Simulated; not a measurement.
# V_O in CaO: formation energy and charge states

An O vacancy (V_O) in CaO (Fm3̄m), in a supercell of 54 atoms. The total energies were computed with r²SCAN. Formation energies are given under Ca-rich conditions. The solid line is the lowest formation energy, dotted lines continue each charge state, and the slope is the charge.

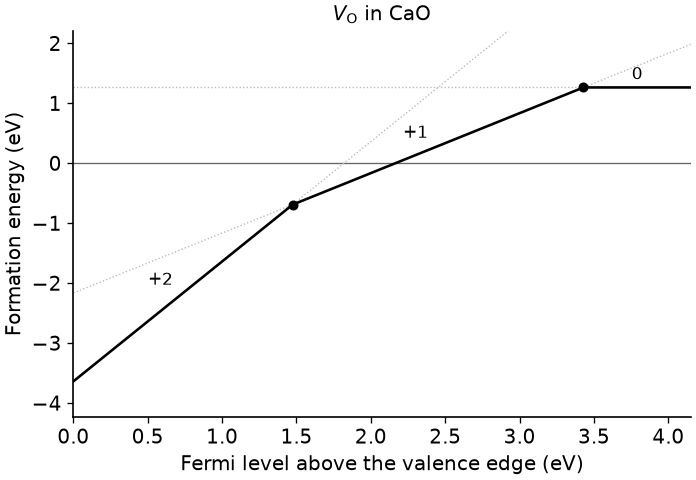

As the Fermi level rises through the gap, the lowest state goes +2 → +1 → 0. The transition levels are ε(+2/+1) = 1.47 eV and ε(+1/0) = 3.43 eV above the valence edge. The formation energy is negative below about 2.2 eV; the crystal would take up the defect until the Fermi level leaves that range.

```
charge state  formation energy at the valence edge (eV)  at the conduction edge (eV)
          +2                                      −3.64                         4.67
          +1                                      −2.17                         1.99
           0                                       1.26                         1.26
```

Charge states from +2 to −1 were run. In charge state −1 carriers would sit in a band of the host, so it is left out. Charged states carry corrections for the periodic images and the potential's zero, of up to 0.43 eV. The gap is 4.15 eV in r²SCAN, as a rule still less than the measured one. Compounds other than the host aren't considered in these limits.

Measured cost of this study's runs, whether or not they are used above, all on 4 threads of Arm Neoverse V2, shared host:

| run | level | formula | atoms | charge | k-mesh | cutoff | runs | wall time |
| --- | --- | --- | --- | --- | --- | --- | --- | --- |
| relaxation of atoms | r2SCAN, spin-polarised | Ca27O26 | 53 | -1 | 1×1×1 | 500 eV | 1 | 3.9 min |
| relaxation of atoms | r2SCAN | Ca27O26 | 53 | 0 | 1×1×1 | 500 eV | 1 | 71 s |
| relaxation of atoms | r2SCAN, spin-polarised | Ca27O26 | 53 | +1 | 1×1×1 | 500 eV | 1 | 2.3 min |
| relaxation of atoms | r2SCAN | Ca27O26 | 53 | +2 | 1×1×1 | 500 eV | 1 | 57 s |
| SCF and bands | r2SCAN | CaO | 2 | 0 | 3×3×3 | 500 eV | 1 | 0.82 s |
| SCF and fields at the nuclei, from a saved state | r2SCAN, spin-polarised | Ca27O26 | 53 | -1 | 2×2×2 | 500 eV | 1 | 3.2 min |
| SCF, from a saved state | r2SCAN | Ca27O26 | 53 | 0 | 2×2×2 | 500 eV | 4 | 71 s to 1.8 min each |
| SCF and fields at the nuclei, from a saved state | r2SCAN, spin-polarised | Ca27O26 | 53 | +1 | 2×2×2 | 500 eV | 1 | 2.9 min |
| SCF, from a saved state | r2SCAN | Ca27O26 | 53 | +2 | 2×2×2 | 500 eV | 1 | 75 s |
| SCF and bands | r2SCAN | CaO | 2 | 0 | 6×6×6 | 500 eV | 1 | 0.97 s |
| place-levels (post-processing) | r2SCAN | Ca27O26 | 53 | 0 | – | – | 1 | 0.37 s |

Each time is that of one step. Some steps read the files of earlier runs, which need not all be listed here.
